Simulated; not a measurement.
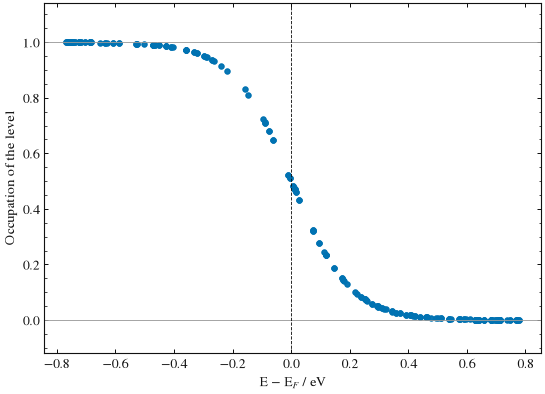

Occupations of the one-electron levels of the k mesh against their energy, from a run on VPt, space group P4/mmm (No. 123), 4 atoms in the cell, with the program.

> Which smearing scheme was used (Fermi-Dirac, Gaussian, Methfessel-Paxton or cold), and about what width?

Fermi-Dirac smearing with a width of 0.1 eV. The occupations stay between 0 and 1 and have long exponential tails; the slope at the Fermi level is 1/(4 × width).

Run time: the run behind this (4 atoms in its input) took 19 s of wall time on one thread of Arm Neoverse V2. The host was shared with other jobs. The program was a development build.
